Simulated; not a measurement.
# CeN (Fm-3m): from the cell to its phonons, part 2 of 2

The cell of CeN (Fm-3m) is at rest. What are its phonons? After the zone centre comes a 4×4×4 q mesh on a 16×16×16 k mesh.

DFT PBEsol+U, scalar-relativistic, plane waves, PAW.

So far. Step 2 (Zone-centre response): Before it was imposed, the acoustic sum rule was missed by 3.1e-4 eV/Å². Small misses are needed for a sound result but don't prove that mesh and cutoff are converged. The lowest optical mode is imaginary, 144.8i cm⁻¹, so the energy falls along it.

The database entry behind the starting cell differs from later determinations by our own check (0.1 to 0.3 % short, probably kX units), so it need not match the best structure at ambient conditions.

In doubt: a part-filled 4f shell, where there is one, can sit in one of many states, so energies may not be the lowest and differences between runs may mislead; derivatives with an open 4f shell can jump between states, which bears on forces and vibrations.

## Step 3: The dispersion (continued)

Frequencies (cm⁻¹) solved at each irreducible wavevector; negative means imaginary. Frequencies by wavevector, by row:

| q in reciprocal lattice units | star | mode 1 | mode 2 | mode 3 | mode 4 | mode 5 | mode 6 |
| --- | --- | --- | --- | --- | --- | --- | --- |
| 0 0 0 | 1 | -144.8 | -144.8 | -144.8 | 0 | 0 | 0 |
| 0 0 0.25 | 8 | 66.4 | 66.4 | 146.9 | 219.5 | 219.5 | 444 |
| 0 0 -0.5 | 4 | 92 | 92 | 214.6 | 296.5 | 296.5 | 470.7 |
| 0 0.25 0.25 | 6 | 77.1 | 77.1 | 136.1 | 157.5 | 157.5 | 405.9 |
| 0 0.25 -0.5 | 24 | 102.3 | 123.2 | 175.8 | 240.7 | 273.2 | 383.5 |
| 0 0.25 -0.25 | 12 | 91.8 | 118.2 | 178.4 | 239.4 | 284.1 | 435.4 |
| 0 -0.5 -0.5 | 3 | 98.5 | 98.5 | 135.4 | 160.2 | 160.2 | 259.4 |
| 0.25 -0.5 -0.25 | 6 | 138.7 | 138.7 | 142.7 | 248.3 | 248.3 | 341 |

Interpolated from a 4×4×4 q mesh. Phonon branches along the path, in cm⁻¹:

| point | branch 1 | branch 2 | branch 3 | branch 4 | branch 5 | branch 6 |
| --- | --- | --- | --- | --- | --- | --- |
| Γ | -145 | -145 | -145 | 0 | 0 | 0 |
| X | 98 | 98 | 135 | 160 | 160 | 259 |
| U | 111 | 142 | 159 | 240 | 255 | 334 |
| jump to K | 111 | 142 | 159 | 240 | 255 | 334 |
| Γ | -145 | -145 | -145 | 0 | 0 | 0 |
| L | 92 | 92 | 215 | 296 | 296 | 471 |
| W | 139 | 139 | 143 | 248 | 248 | 341 |
| X | 98 | 98 | 135 | 160 | 160 | 259 |

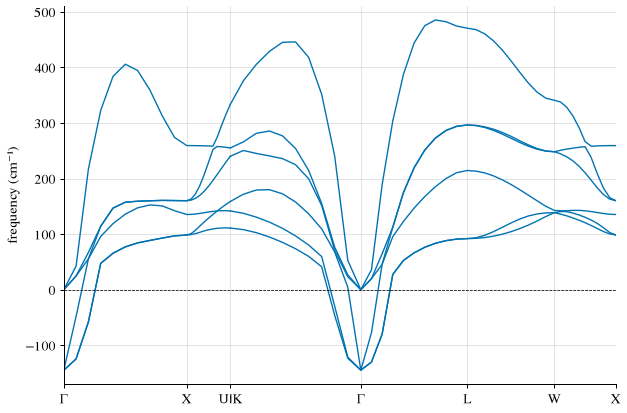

Phonon branches along the path.

The phonon density of states has structure finer than the step of the table below, so its rows give means over 25 cm⁻¹, whole bins alone (the curve runs from -148 to 488 cm⁻¹). Peaks (cm⁻¹: height): 102.5: 0.0420, 177.5: 0.0253, 257.5: 0.0306, 442.5: 0.00806.

Tetrahedra on a 24×24×24 mesh, mean over bins of 5 cm-1. Interpolated from a 4×4×4 q mesh. Phonon density of states against wavenumber; means over each step:

| wavenumber (cm⁻¹) | phonon density of states (1/cm⁻¹/cell) |
| --- | --- |
| -125 | 1.3e-4 |
| -100 | 2.0e-4 |
| -75 | 2.3e-4 |
| -50 | 2.2e-4 |
| -25 | 2.4e-4 |
| 0 | 3.1e-4 |
| 25 | 8.1e-4 |
| 50 | 0.00370 |
| 75 | 0.0134 |
| 100 | 0.0389 |
| 125 | 0.0258 |
| 150 | 0.0170 |
| 175 | 0.0230 |
| 200 | 0.0144 |
| 225 | 0.0126 |
| 250 | 0.0240 |
| 275 | 0.0225 |
| 300 | 0.00645 |
| 325 | 0.00256 |
| 350 | 0.00427 |
| 375 | 0.00515 |
| 400 | 0.00664 |
| 425 | 0.00782 |
| 450 | 0.00691 |
| 475 | 0.00278 |

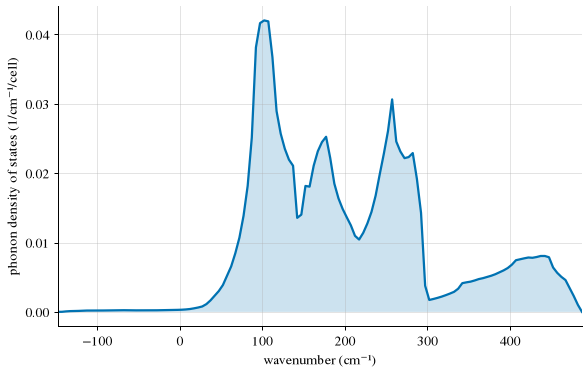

Phonon density of states, plotted against wavenumber.

The partial phonon density of states has structure finer than the step of the table below, so its rows give means over 50 cm⁻¹, whole bins alone (the curve runs from -155 to 510 cm⁻¹). Peaks (cm⁻¹: height): Ce 104.4: 0.0398, 175.5: 0.0177; N 263.3: 0.0261, 426.4: 0.00816.

Phonopy on the run's constants, 19x19x19 mesh, Gaussian sigma 4.7 cm-1. Interpolated from a 4×4×4 q mesh. The partial phonon density of states by wavenumber; means over each step; values in 1/cm⁻¹/cell:

| wavenumber (cm⁻¹) | Ce | N |
| --- | --- | --- |
| -100 | 5.4e-5 | 1.7e-4 |
| -50 | 1.1e-4 | 9.0e-5 |
| 0 | 2.6e-4 | 3.4e-5 |
| 50 | 0.00441 | 1.4e-4 |
| 100 | 0.0298 | 0.00110 |
| 150 | 0.0166 | 0.00357 |
| 200 | 0.00739 | 0.00832 |
| 250 | 8.5e-4 | 0.0203 |
| 300 | 2.0e-4 | 0.00919 |
| 350 | 8.6e-5 | 0.00397 |
| 400 | 1.5e-4 | 0.00634 |
| 450 | 1.6e-4 | 0.00630 |

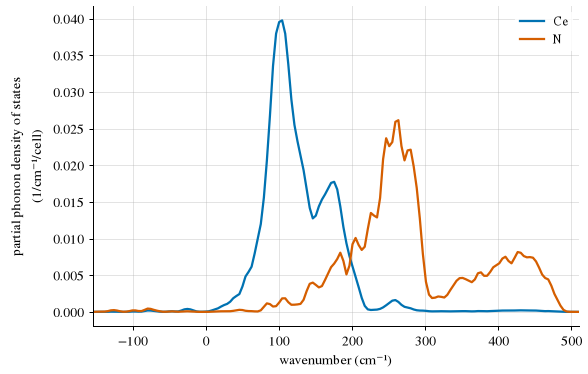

Partial phonon density of states, plotted against wavenumber.

Second derivatives of the energy by pair, one row for each kind of neighbour of each atom listed. Each entry sums the pair over the periodic images of the supercell that the q mesh stands for, and in a polar crystal it holds the long-range dipole part too. Force constants by pair, by row:

| atom | neighbour | distance (Å) | third of the trace (eV/Å²) | along the pair's line (eV/Å²) |
| --- | --- | --- | --- | --- |
| Ce1 | itself | 0 | 9.491 | – |
| Ce1 | N | 2.591 | -0.4306 | 0.3971 |
| Ce1 | Ce | 3.665 | -0.5641 | -2.686 |
| Ce1 | N | 4.488 | 0.0313 | 0.3818 |
| Ce1 | Ce | 5.183 | -0.2752 | -0.9815 |
| Ce1 | N | 5.795 | 0.0907 | 0.3587 |
| Ce1 | Ce | 6.348 | -0.0288 | -0.1408 |
| Ce1 | Ce | 7.33 | -0.0434 | -0.2203 |
| N2 | itself | 0 | 4.618 | – |
| N2 | Ce | 2.591 | -0.4306 | 0.3971 |
| N2 | N | 3.665 | -0.0444 | -0.8594 |
| N2 | Ce | 4.488 | 0.0313 | 0.3818 |
| N2 | N | 5.183 | -0.476 | -1.213 |
| N2 | Ce | 5.795 | 0.0907 | 0.3587 |
| N2 | N | 6.348 | -0.0272 | -0.1374 |
| N2 | N | 7.33 | -0.0939 | -0.2917 |

Symmetry leaves 8 wavevectors to solve. The lowest mode among them, the acoustic zeros apart, lies at Γ and is imaginary, 144.8i cm⁻¹, so the energy falls along it.

## Step 4: Summary of results

```yaml
space_group_within_0p01_a: Fm-3m
volume_per_atom: 17.4 Å³
electronic_character: no gap on this mesh
highest_optical_mode_at_the_zone_centre_no_lo_to_term: -145 cm⁻¹
lowest_optical_zone_centre_mode: -145 cm⁻¹
lowest_mode_on_the_q_mesh_acoustic_modes_at_gamma_apart: -145 cm⁻¹
highest_frequency_on_the_path_or_at_a_solved_wavevector: 486 cm⁻¹
imaginary_modes_on_the_4x4x4_q_mesh: yes
net_magnetic_moment_of_the_cell_as_run: 1.00 μB
```

In words: Modes are clearly imaginary (beyond 10i cm⁻¹) at 1 of the 8 irreducible wavevectors, most at Γ (144.8i cm⁻¹), so this structure is not a minimum of the energy. The optical modes at Γ form one degenerate level at -145 cm⁻¹ (negative means imaginary). The ferromagnetic order comes from parallel starting moments and need not be the ground state. The magnetic start carried on was not the lowest tried: another (antiferromagnetic, q = (0.5, 0.5, 0)) ended 2.9 meV/atom lower in single points. With no gap, or one that is small against the smearing, the frequencies hang on the k mesh and the smearing, most of all near Kohn anomalies. Spin-orbit coupling is left out, which can matter for the heavy elements here. These are harmonic frequencies at zero temperature: anharmonic shifts, linewidths and thermal expansion are left out.

Measured cost of the runs behind these results (DFPT phonons, PBEsol+U, spin-polarised, CeN, 2 atoms, k-mesh 16×16×16, cutoff 420 eV), all on 4 threads of Arm Neoverse V1, shared host:

| q-mesh | wall time |
| --- | --- |
| – | 88 s |
| 4×4×4 | 27 min |

[Logs are printed without paths, hosts, clocks, repeated set-up lines and the standing remarks that a program may print on its own settings, such as how far it seeks lower states.]

[Hosts, paths, dates, database ids (printed as entryN), source tags and the programs' standing remarks are cut or masked in the printed files.]
